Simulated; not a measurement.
# How the lattice of Ir₂P takes up heat

Ir₂P, cubic, space group Fm3̄m (No. 225), a = 5.533 Å. The phonons behind the curve were computed with PBEsol by linear response on a 3 × 3 × 3 mesh of wavevectors (a plane-wave cutoff of 420 eV and 12 × 12 × 12 k-points), at the computed lattice constants.

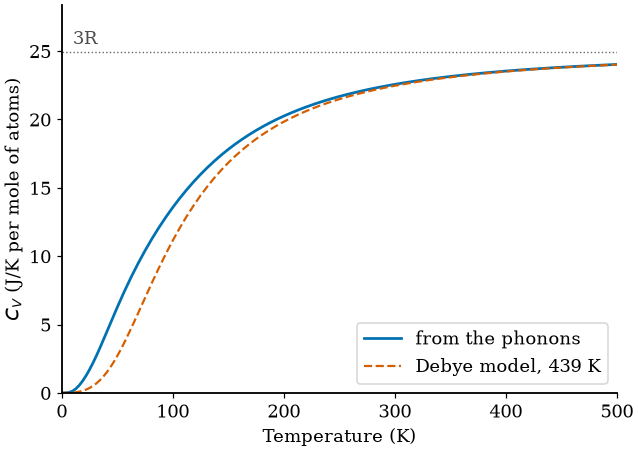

At 300 K the heat capacity is 22.6 J/K per mole of atoms, 90 % of the classical 3R = 24.9. Half of 3R is reached at 91 K and 90 % at 292 K. The highest phonon frequency is 447 cm⁻¹, which corresponds to 643 K: far below that temperature the stiffest modes are hardly excited. The dashed line is a Debye model with 439 K, taken from the second moment of the spectrum. It departs most near 59 K, where it is 3.8 J/K lower than the sum over the computed modes. All of this is harmonic, at constant volume.

Measured cost: 5.5 min on 2 threads of Intel Xeon Platinum 8259CL at 2.50GHz (Skylake/Cascade Lake), shared host (DFPT phonons, PBEsol, PIr2, 3 atoms, k-mesh 12×12×12, cutoff 420 eV, q-mesh 3×3×3).
